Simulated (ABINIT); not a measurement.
A series of runs on CdS (Hawleyite).

The structure is cubic, space group F-43m (No. 216). Conventional cell: a = 5.833 Å, b = 5.833 Å, c = 5.833 Å, α = 90.00°, β = 90.00°, γ = 90.00°. Cd has 4 S at 2.53 Å nearest. S has 4 Cd at 2.53 Å nearest. Farther neighbours and most contacts between anions are not listed.

```xyz
2
Lattice="0.0000 2.9165 2.9165 2.9165 0.0000 2.9165 2.9165 2.9165 0.0000" Properties=species:S:1:pos:R:3 pbc="T T T"
Cd    0.0000    0.0000    0.0000
S     1.4582    1.4583    1.4582
```

The cell and positions come from the Crystallography Open Database and are kept as given unless a step says otherwise.

One G0W0 run on PBE (4×4×4 mesh, 285 bands, screening to 244.9 eV, Godby-Needs plasmon pole) corrected all points of the mesh. The rows give the highest filled level at some of them and its correction, each set counted from its own valence top. Program: ABINIT 10.8.3.

```csv
k point,PBE level (eV),correction (eV)
"(-0.250, 0.500, 0.250)",-2.183,-0.151
"(0.500, 0.250, 0.000)",-1.343,-0.090
"(0.250, 0.250, 0.000)",-1.018,-0.063
"(-0.250, 0.250, 0.000)",-0.7677,-0.051
"(0.250, 0.000, 0.000)",-0.3957,-0.025
Γ,0,0.000
```

Q: Fit the values against the PBE level by a straight line and predict the withheld point, (0.500, 0.500, 0.000) (PBE level = -1.875). How good is the prediction?

Least squares: the means are x = -0.9514 and y = -0.063 eV; Σ(x − x̄)(y − ȳ) = 0.2025 and Σ(x − x̄)² = 2.924, so the slope is 0.06924.

correction: 0.002 +0.0692 x eV, with an r.m.s. residual of 0.003 eV. It predicts -0.127 eV; the run gave -0.127 eV, a miss of +0.000 eV, 0 % of the range of the series. The prediction is good.

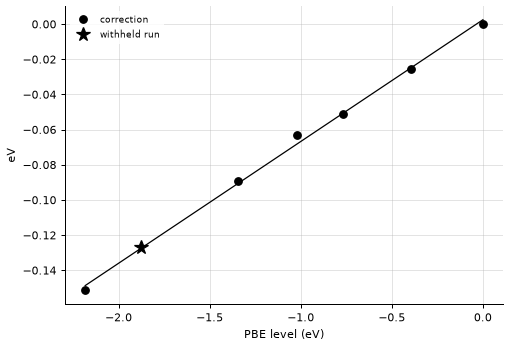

The fit and the withheld run.

A rigid shift has slope zero. Here the highest filled band is stretched by 6.9 %, and over these points the correction spans 0.15 eV.

Limits: not at the basis limit; no spin-orbit coupling; coarse k mesh.

Measured cost of this study's runs, whether or not they are used above (ABINIT, PBE, CdS, 2 atoms, cutoff 47 Ha), all on 8 MPI ranks of Arm Neoverse V2, shared host:

| run | k-mesh | bands | screening cutoff | frequencies | wall time |
| --- | --- | --- | --- | --- | --- |
| SCF | 6×6×6 | – | – | – | 11 s |
| states at fixed density | 4×4×4 | 293 | – | – | 1.9 min |
| screening | 4×4×4 | 285 | 9 Ha | plasmon pole | 1.8 min |
| G0W0 self-energy | 4×4×4 | 285 | 9 Ha | plasmon pole | 12 min |

Each time is that of one step. Some steps read the files of earlier runs, which need not all be listed here.

[Paths, hosts, dates, memory and timing lines, banners, echoed tables and standing remarks are left out of the program output.]

[Logs are printed without paths, hosts, clocks, repeated set-up lines and the standing remarks that a program may print on its own settings, such as how far it seeks lower states.]

[Runs of the session that timed out or met a known fault of the program may be left out.]

[Hosts, paths, dates, database ids (printed as entryN), source tags and the programs' standing remarks are cut or masked in the printed files.]

[G0W0 gaps are taken among the corrected bands and points alone; a level outside them can change the order at an edge.]

[Where the unnamed code stands beside ABINIT at settings called matched, ABINIT's density can come from a denser mesh and the files from another edition; pairs whose starting gaps differed by over 0.03 eV were left out, so agreement reads better than it is.]
